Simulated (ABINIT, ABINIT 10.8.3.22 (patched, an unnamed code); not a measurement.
# How the form of the self-energy moves the gap of RbBr (Fm-3m)

Aim: compare treatments of exchange, screening and correlation for the gap of RbBr (Fm-3m).

Calculated with ABINIT 10.8.3.22 (patched build); PBE and many-body steps on it, plane waves.

The database entry behind the starting cell differs from later determinations by our own check (about 0.5 % short), so it need not match the best structure at ambient conditions.

## (1) Set-up

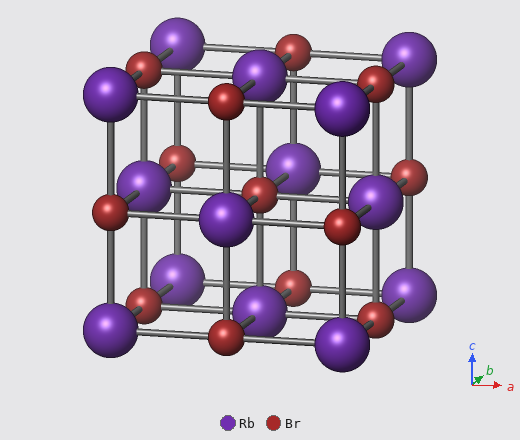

The cell as given, slightly off an axis (rubidium purple, bromine red). This picture shows the conventional cell, with its axes. Some periodic images of atoms are drawn too.

The cell and positions come from the Crystallography Open Database and are kept as given unless a step says otherwise.

## (2) Empty states on the mesh, 4×4×4 mesh, 150 bands

This step: ABINIT 10.8.3.22 (patched build); DFT, PBE, plane waves, norm-conserving pseudopotentials.

The sums over transitions need many empty states on a uniform mesh; this step solves for them.

File run.abi:

```
acell 3*1.0 Angstrom
rprim 
  0.000000000000 3.427000000000 3.427000000000
  3.427000000000 0.000000000000 3.427000000000
  3.427000000000 3.427000000000 -0.000000000000
ntypat 2
znucl 37 35
natom 2
typat 1 2
xred 
  0.000000000000 0.000000000000 0.000000000000
  0.500000000000 0.500000000000 0.500000000000
pp_dirpath "pseudos"
pseudos "Rb.upf, Br.upf"
ecut 19
ngkpt 4 4 4
nshiftk 1
shiftk 0 0 0
kptopt 1
chksymbreak 0
iscf -2
irdden 1
istwfk *1
nband 150
nbdbuf 12
tolwfr 1e-09
nstep 60
prtvol 0
indata_prefix "in"
outdata_prefix "out"
tmpdata_prefix "tmp"
```

Run with:

```bash
$ abinit run.abi > log
```

Numbers of over 12 decimals in the logs are rounded to 6 here.

What it wrote:

```text
.Version 10.8.3.22 of ABINIT. v10.8.2 released Aug 2026.

 Symmetries : space group Fm -3 m (#225); Bravais cF (face-center cubic)
[... echo of the input left out ...]
== DATASET  1 ==================================================================
-   mpi_nproc: 1, omp_nthreads: -1 (-1 if OMP is not activated)

--- !DatasetInfo
iteration_state: {dtset: 1, }
dimensions: {natom: 2, nkpt: 8, mband: 150, nsppol: 1, nspinor: 1, nspden: 1, mpw: 2180, }
cutoff_energies: {ecut:  19.0, pawecutdg:  -1.0, }
[...]
2.66808    2.66808    2.67537    2.67537    2.67537    2.67807    2.67807    2.67807
   2.69474    2.69474    2.69812    2.69812    2.69812    2.75193    2.84100    2.84101
   2.84102    2.84934    2.88254    2.91492    2.91569    2.92434
 prteigrs : prtvol=0 or 1, do not print more k-points.

== END DATASET(S) ==============================================================
================================================================================

 -outvars: echo values of variables after computation  --------
            nband         150
             nkpt           8
          spgroup         225
 [... the other variables as echoed above ...]

 Calculation completed.
```

The job ended after 69 s (1 MPI rank of Arm Neoverse V2, shared host; peak memory 0.1 GiB).

Numbers from this step:

```yaml
gap: 4.364 eV
k_of_the_valence_top: 0, 0, 0
k_of_the_conduction_bottom: 0, 0, 0
least_direct_gap: 4.364 eV
k_points_computed: 8
lowest_point_of_the_top_converged_band_above_the_valence_top: 74.3693 eV
```

On this mesh the gap is 4.364 eV.

The density comes from a self-consistent run that is not shown.

## (3) Screening, 4×4×4 mesh, 61 bands, screening to 114.3 eV

The RPA dielectric matrix is built and inverted for each q.

This step: RPA screening on PBE, plane waves, norm-conserving pseudopotentials.

Changes to run.abi since step 2:

```diff
@@ -20,10 +20,11 @@
 chksymbreak 0
-iscf -2
-irdden 1
 istwfk *1
-nband 150
-nbdbuf 12
-tolwfr 1e-09
-nstep 60
-prtvol 0
+occopt 1
+irdwfk 1
+optdriver 3
+nband 61
+ecuteps 4.2
+inclvkb 2
+awtr 1
+symchi 1
 indata_prefix "in"
```

Run with:

```bash
$ abinit run.abi > log
```

What it wrote:

```text
.Version 10.8.3.22 of ABINIT. v10.8.2 released Aug 2026.

 Symmetries : space group Fm -3 m (#225); Bravais cF (face-center cubic)
[... echo of the input left out ...]
== DATASET  1 ==================================================================
-   mpi_nproc: 1, omp_nthreads: -1 (-1 if OMP is not activated)

--- !DatasetInfo
iteration_state: {dtset: 1, }
dimensions: {natom: 2, nkpt: 8, mband: 61, nsppol: 1, nspinor: 1, nspden: 1, mpw: 2180, }
cutoff_energies: {ecut:  19.0, pawecutdg:  -1.0, }
electrons: {nelect:   1.60000000E+01, charge:   0.00000000E+00, occopt:   1.00000000E+00, tsmear:   1.00000000E-02, }

 SCREENING: Calculation of the susceptibility and dielectric matrices

 Based on a program developped by R.W. Godby, V. Olevano, G. Onida, and L. Reining.
 Incorporated in ABINIT by V. Olevano, G.-M. Rignanese, and M. Torrent.
.Using double precision arithmetic ; gwpc =  8

[... cell and pseudopotentials left out ...]
--------------------------------------------------------------------------------

 ==== K-mesh for the wavefunctions ====
 Number of points in the irreducible wedge :     8
[... list of points left out ...]
 Together with 48 symmetry operations and time-reversal symmetry
 yields    64 points in the full Brillouin Zone.

 ==== Q-mesh for the screening function ====
 Number of points in the irreducible wedge :     8
[... list of points left out ...]
 Together with 48 symmetry operations and time-reversal symmetry
 yields    64 points in the full Brillouin Zone.

 setmesh: FFT mesh size selected  =    27x   27x   27
          total number of points  =        19683

 vcoul_init : cutoff-mode = AUXILIARY_FUNCTION
 q-points for optical limit:   1
     1)      0.000010    0.000020    0.000030

- screening: taking advantage of time-reversal symmetry
- Maximum band index for partially occupied states nbvw = 8
- Remaining bands to be divided among processors   nbcw = 53
- Number of bands treated by each node ~53

 Number of electrons calculated from density =   16.0000; Expected =   16.0000
 average of density, n =  0.029454
 r_s =    2.0087
 omega_plasma =   16.5551 [eV]

 calculating chi0 at frequencies [eV] :
  1    0.000000E+00    0.000000E+00
  2    0.000000E+00    1.655507E+01

--------------------------------------------------------------------------------
  q-point number  1        q = ( 0.000000, 0.000000, 0.000000) [r.l.u.]
--------------------------------------------------------------------------------
[... chi0 elements left out ...]
 For q-point:  0.000010 0.000020 0.000030
  dielectric constant =   2.3578
  dielectric constant without local fields =   2.8343

  Average fulfillment of the sum rule on Im[epsilon] for q-point    1 :     69.84  [%]
[... wings left out ...]
  q-point number  2        q = ( 0.250000, 0.000000, 0.000000) [r.l.u.]
--------------------------------------------------------------------------------
[... chi0 elements left out ...]
  Average fulfillment of the sum rule on Im[epsilon] for q-point    2 :     86.40  [%]

 [... 6 further q-points ...]
```

The job ended after 25 s (1 MPI rank; peak memory 0.23 GiB).

This step gave:

```
ε∞ with local fields, on this mesh, along the program's q direction : 2.358
the same without local fields                                       : 2.834
plasma frequency                                                    : 16.56 eV
plane waves in the screening matrix                                 : 229
```

Local fields lower ε∞ by 17 %.

## (4) G0W0, Godby-Needs plasmon pole

The self-energy is evaluated for the states that the input lists, and the levels follow from it, in one-shot runs by the linearised quasiparticle equation.

This step: G0W0 on PBE, plane waves, norm-conserving pseudopotentials.

Changes to run.abi since step 3:

```diff
@@ -23,8 +23,15 @@
 irdwfk 1
-optdriver 3
+optdriver 4
 nband 61
+gwcalctyp 0
+ecutsigx 19
+symsigma 1
+nkptgw 1
+kptgw 
+  0.0000000000 0.0000000000 0.0000000000
+bdgw 
+  6 12
 ecuteps 4.2
-inclvkb 2
-awtr 1
-symchi 1
+irdscr 1
+ppmodel 1
 indata_prefix "in"
```

Run with:

```bash
$ abinit run.abi > log
```

What it wrote:

```text
.Version 10.8.3.22 of ABINIT. v10.8.2 released Aug 2026.

 Symmetries : space group Fm -3 m (#225); Bravais cF (face-center cubic)
[... echo of the input left out ...]
== DATASET  1 ==================================================================
-   mpi_nproc: 1, omp_nthreads: -1 (-1 if OMP is not activated)

--- !DatasetInfo
iteration_state: {dtset: 1, }
dimensions: {natom: 2, nkpt: 8, mband: 61, nsppol: 1, nspinor: 1, nspden: 1, mpw: 2180, }
cutoff_energies: {ecut:  19.0, pawecutdg:  -1.0, }
electrons: {nelect:   1.60000000E+01, charge:   0.00000000E+00, occopt:   1.00000000E+00, tsmear:   1.00000000E-02, }

 SIGMA: Calculation of the GW corrections

 Based on a program developped by R.W. Godby, V. Olevano, G. Onida, and L. Reining.
 Incorporated in ABINIT by V. Olevano, G.-M. Rignanese, and M. Torrent.
.Using double precision arithmetic ; gwpc =  8

[... cell and pseudopotentials left out ...]
--------------------------------------------------------------------------------

 ==== K-mesh for the wavefunctions ====
 Number of points in the irreducible wedge :     8
[... list of points left out ...]
 Together with 48 symmetry operations and time-reversal symmetry
 yields    64 points in the full Brillouin Zone.

 ==== Q-mesh for screening function ====
 Number of points in the irreducible wedge :     8
[... list of points left out ...]
 Together with 48 symmetry operations and time-reversal symmetry
 yields    64 points in the full Brillouin Zone.

 vcoul_init : cutoff-mode = AUXILIARY_FUNCTION
 q-points for optical limit:   1
     1)      0.000010    0.000020    0.000030
 setmesh: FFT mesh size selected  =    36x   36x   36
          total number of points  =        46656

 Number of electrons calculated from density =   16.0000; Expected =   16.0000
 average of density, n =  0.029454
 r_s =    2.0087
 omega_plasma =   16.5551 [eV]

 === KS Band Gaps ===
  >>>> For spin  1
   Minimum direct gap =   4.3636 [eV], located at k-point      :   0.0000  0.0000  0.0000
   Fundamental gap    =   4.3636 [eV], Top of valence bands at :   0.0000  0.0000  0.0000
                                       Bottom of conduction at :   0.0000  0.0000  0.0000
 SIGMA fundamental parameters:
 PLASMON POLE MODEL  1
 number of plane-waves for SigmaX                 2109
 number of plane-waves for SigmaC and W            229
 number of plane-waves for wavefunctions          2109
 number of bands                                    61
 number of independent spin polarizations            1
 number of spinorial components                      1
 number of k-points in IBZ                           8
 number of q-points in IBZ                           8
 number of symmetry operations                      48
 number of k-points in BZ                           64
 number of q-points in BZ                           64
 number of frequencies for dSigma/dE                 9
 frequency step for dSigma/dE [eV]                0.25
 number of omega for Sigma on real axis              0
 max omega for Sigma on real axis  [eV]           0.00
 zcut for avoiding poles [eV]                     0.10

 EPSILON^-1 parameters (SCR file):
 dimension of the eps^-1 matrix on file            229
 dimension of the eps^-1 matrix used               229
 number of plane-waves for wavefunctions          2109
 number of bands                                    61
 number of q-points in IBZ                           8
 number of frequencies                               2
 number of real frequencies                          1
 number of imag frequencies                          1

 matrix elements of self-energy operator (all in [eV])

 Perturbative Calculation

--- !SelfEnergy_ee
iteration_state: {dtset: 1, }
kpoint     : [   0.000,    0.000,    0.000, ]
spin       : 1
KS_gap     :    4.364
QP_gap     :    6.547
Delta_QP_KS:    2.183
data: !SigmaeeData |
     Band     E0 <VxcDFT>   SigX SigC(E0)      Z dSigC/dE  Sig(E)    E-E0       E
        6  -1.042 -12.668 -16.491   2.057   0.817  -0.225 -14.110  -1.442  -2.484
        7  -1.042 -12.668 -16.491   2.057   0.817  -0.225 -14.110  -1.442  -2.484
        8  -1.042 -12.668 -16.491   2.057   0.817  -0.225 -14.110  -1.442  -2.484
        9   3.322  -6.375  -2.894  -2.629   0.870  -0.150  -5.634   0.741   4.063
       10   6.243  -7.381  -3.248  -2.645   0.866  -0.155  -6.094   1.287   7.530
       11   6.243  -7.381  -3.248  -2.645   0.866  -0.155  -6.094   1.287   7.530
       12   6.243  -7.381  -3.248  -2.645   0.866  -0.155  -6.094   1.287   7.530

== END DATASET(S) ==============================================================
================================================================================

 -outvars: echo values of variables after computation  --------
           etotal      0.0000000000E+00
            nband          61
             nkpt           8
          spgroup         225
 [... the other variables as echoed above ...]

 Calculation completed.
```

Run time: 8.9 s. Hardware: 1 MPI rank; peak memory 0.26 GiB.

This step gave:

```
G0W0 gap on the points computed              : 6.547 eV
starting gap on the mesh                     : 4.364 eV
k of the valence top                         : 0, 0, 0
k of the conduction bottom                   : 0, 0, 0
Z at the valence top                         : 0.817
Z at the conduction bottom                   : 0.87
least direct G0W0 gap on the computed points : 6.547 eV
```

The gap on the mesh goes from 4.36 eV to 6.55 eV, a correction of +2.18 eV.

## (5) G0W0, Hybertsen-Louie plasmon pole

Changes to run.abi since step 4:

```diff
@@ -35,3 +35,3 @@
 irdscr 1
-ppmodel 1
+ppmodel 2
 indata_prefix "in"
```

Run with:

```bash
$ abinit run.abi > log
```

What it wrote:

```text
.Version 10.8.3.22 of ABINIT. v10.8.2 released Aug 2026.

 Symmetries : space group Fm -3 m (#225); Bravais cF (face-center cubic)
[... echo of the input left out ...]
== DATASET  1 ==================================================================
-   mpi_nproc: 1, omp_nthreads: -1 (-1 if OMP is not activated)

--- !DatasetInfo
iteration_state: {dtset: 1, }
dimensions: {natom: 2, nkpt: 8, mband: 61, nsppol: 1, nspinor: 1, nspden: 1, mpw: 2180, }
cutoff_energies: {ecut:  19.0, pawecutdg:  -1.0, }
electrons: {nelect:   1.60000000E+01, charge:   0.00000000E+00, occopt:   1.00000000E+00, tsmear:   1.00000000E-02, }

 SIGMA: Calculation of the GW corrections

 Based on a program developped by R.W. Godby, V. Olevano, G. Onida, and L. Reining.
 Incorporated in ABINIT by V. Olevano, G.-M. Rignanese, and M. Torrent.
.Using double precision arithmetic ; gwpc =  8

[... cell and pseudopotentials left out ...]
--------------------------------------------------------------------------------

 ==== K-mesh for the wavefunctions ====
 Number of points in the irreducible wedge :     8
[... list of points left out ...]
 Together with 48 symmetry operations and time-reversal symmetry
 yields    64 points in the full Brillouin Zone.

 ==== Q-mesh for screening function ====
 Number of points in the irreducible wedge :     8
[... list of points left out ...]
 Together with 48 symmetry operations and time-reversal symmetry
 yields    64 points in the full Brillouin Zone.

 vcoul_init : cutoff-mode = AUXILIARY_FUNCTION
 q-points for optical limit:   1
     1)      0.000010    0.000020    0.000030
 setmesh: FFT mesh size selected  =    36x   36x   36
          total number of points  =        46656

 Number of electrons calculated from density =   16.0000; Expected =   16.0000
[...]
number of q-points in BZ                           64
 number of frequencies for dSigma/dE                 9
 frequency step for dSigma/dE [eV]                0.25
 number of omega for Sigma on real axis              0
 max omega for Sigma on real axis  [eV]           0.00
 zcut for avoiding poles [eV]                     0.10

 EPSILON^-1 parameters (SCR file):
 dimension of the eps^-1 matrix on file            229
 dimension of the eps^-1 matrix used               229
 number of plane-waves for wavefunctions          2109
 number of bands                                    61
 number of q-points in IBZ                           8
 number of frequencies                               2
 number of real frequencies                          1
 number of imag frequencies                          1

 matrix elements of self-energy operator (all in [eV])

 Perturbative Calculation

--- !SelfEnergy_ee
iteration_state: {dtset: 1, }
kpoint     : [   0.000,    0.000,    0.000, ]
spin       : 1
KS_gap     :    4.364
QP_gap     :    6.695
Delta_QP_KS:    2.331
data: !SigmaeeData |
     Band     E0 <VxcDFT>   SigX SigC(E0)      Z dSigC/dE  Sig(E)    E-E0       E
        6  -1.042 -12.668 -16.491   1.848   0.860  -0.162 -14.367  -1.699  -2.741
        7  -1.042 -12.668 -16.491   1.848   0.860  -0.162 -14.367  -1.699  -2.741
        8  -1.042 -12.668 -16.491   1.848   0.860  -0.162 -14.367  -1.699  -2.741
        9   3.322  -6.375  -2.894  -2.771   0.890  -0.124  -5.743   0.632   3.954
       10   6.243  -7.381  -3.248  -2.796   0.887  -0.128  -6.196   1.185   7.428
       11   6.243  -7.381  -3.248  -2.796   0.887  -0.128  -6.196   1.185   7.428
       12   6.243  -7.381  -3.248  -2.796   0.887  -0.128  -6.196   1.185   7.428

== END DATASET(S) ==============================================================
================================================================================

 -outvars: echo values of variables after computation  --------
           etotal      0.0000000000E+00
            nband          61
             nkpt           8
          spgroup         225
 [... the other variables as echoed above ...]

 Calculation completed.
```

Elapsed: 8.6 s, on 1 MPI rank; peak memory 0.26 GiB.

This step gave:

* G0W0 gap on the points computed: 6.695 eV
* starting gap on the mesh: 4.364 eV
* k of the valence top: 0, 0, 0
* k of the conduction bottom: 0, 0, 0
* Z at the valence top: 0.86
* Z at the conduction bottom: 0.89
* least direct G0W0 gap on the computed points: 6.695 eV

Against G0W0 in ABINIT (4×4×4 mesh, 61 bands, screening to 114.3 eV, Godby-Needs plasmon pole), the gap moves by +0.148 eV.

## (6) G0W0, von der Linden-Horsch plasmon pole

Changes to run.abi since step 5:

```diff
@@ -35,3 +35,3 @@
 irdscr 1
-ppmodel 2
+ppmodel 3
 indata_prefix "in"
```

Run with:

```bash
$ abinit run.abi > log
```

What it wrote:

```text
.Version 10.8.3.22 of ABINIT. v10.8.2 released Aug 2026.

 Symmetries : space group Fm -3 m (#225); Bravais cF (face-center cubic)
[... echo of the input left out ...]
== DATASET  1 ==================================================================
-   mpi_nproc: 1, omp_nthreads: -1 (-1 if OMP is not activated)

--- !DatasetInfo
iteration_state: {dtset: 1, }
dimensions: {natom: 2, nkpt: 8, mband: 61, nsppol: 1, nspinor: 1, nspden: 1, mpw: 2180, }
cutoff_energies: {ecut:  19.0, pawecutdg:  -1.0, }
[...]
10   6.243  -7.381  -3.248  -2.840   0.907  -0.102  -6.207   1.173   7.417
       11   6.243  -7.381  -3.248  -2.840   0.907  -0.102  -6.207   1.173   7.417
       12   6.243  -7.381  -3.248  -2.840   0.907  -0.102  -6.207   1.173   7.417

== END DATASET(S) ==============================================================
================================================================================

 -outvars: echo values of variables after computation  --------
           etotal      0.0000000000E+00
            nband          61
             nkpt           8
          spgroup         225
 [... the other variables as echoed above ...]

 Calculation completed.
```

It took 4.4 s on 1 MPI rank; peak memory 0.25 GiB.

This step gave:

| Quantity | Value |
| --- | --- |
| G0W0 gap on the points computed | 6.664 eV |
| starting gap on the mesh | 4.364 eV |
| k of the valence top | 0, 0, 0 |
| k of the conduction bottom | 0, 0, 0 |
| least direct G0W0 gap on the computed points | 6.664 eV |

Against G0W0 in ABINIT (4×4×4 mesh, 61 bands, screening to 114.3 eV, Godby-Needs plasmon pole), the gap moves by +0.117 eV.

## (7) One-shot COHSEX

This step: one-shot COHSEX on PBE, plane waves, norm-conserving pseudopotentials.

Changes to run.abi since step 6:

```diff
@@ -25,3 +25,3 @@
 nband 61
-gwcalctyp 0
+gwcalctyp 7
 ecutsigx 19
@@ -35,3 +35,2 @@
 irdscr 1
-ppmodel 3
 indata_prefix "in"
```

Run with:

```bash
$ abinit run.abi > log
```

What it wrote:

```text
.Version 10.8.3.22 of ABINIT. v10.8.2 released Aug 2026.

 Symmetries : space group Fm -3 m (#225); Bravais cF (face-center cubic)
[... echo of the input left out ...]
== DATASET  1 ==================================================================
-   mpi_nproc: 1, omp_nthreads: -1 (-1 if OMP is not activated)

--- !DatasetInfo
iteration_state: {dtset: 1, }
dimensions: {natom: 2, nkpt: 8, mband: 61, nsppol: 1, nspinor: 1, nspden: 1, mpw: 2180, }
cutoff_energies: {ecut:  19.0, pawecutdg:  -1.0, }
[...]
10   6.243  -7.381  -3.248  -3.685   1.000   0.000  -6.933   0.448   6.691
       11   6.243  -7.381  -3.248  -3.685   1.000   0.000  -6.933   0.448   6.691
       12   6.243  -7.381  -3.248  -3.685   1.000   0.000  -6.933   0.448   6.691

== END DATASET(S) ==============================================================
================================================================================

 -outvars: echo values of variables after computation  --------
           etotal      0.0000000000E+00
            nband          61
             nkpt           8
          spgroup         225
 [... the other variables as echoed above ...]

 Calculation completed.
```

Elapsed: 2 s, on 1 MPI rank; peak memory 0.16 GiB.

Numbers from this step:

| Property | Result |
| --- | --- |
| quasiparticle gap on the points computed | 7.932 eV |
| starting gap on the mesh | 4.364 eV |
| k of the valence top | 0, 0, 0 |
| k of the conduction bottom | 0, 0, 0 |
| least direct quasiparticle gap on the computed points | 7.932 eV |

Against G0W0 in ABINIT (4×4×4 mesh, 61 bands, screening to 114.3 eV, Godby-Needs plasmon pole), the gap moves by +1.385 eV.

[end of part 1 of 2]

[Paths, hosts, dates, memory and timing lines, banners, echoed tables and standing remarks are left out of the program output.]

[Logs are printed without paths, hosts, clocks, repeated set-up lines and the standing remarks that a program may print on its own settings, such as how far it seeks lower states.]

[Runs of the session that timed out or met a known fault of the program may be left out.]

[Hosts, paths, dates, database ids (printed as entryN), source tags and the programs' standing remarks are cut or masked in the printed files.]

[G0W0 gaps are taken among the corrected bands and points alone; a level outside them can change the order at an edge.]

[Where the unnamed code stands beside ABINIT at settings called matched, ABINIT's density can come from a denser mesh and the files from another edition; pairs whose starting gaps differed by over 0.03 eV were left out, so agreement reads better than it is.]
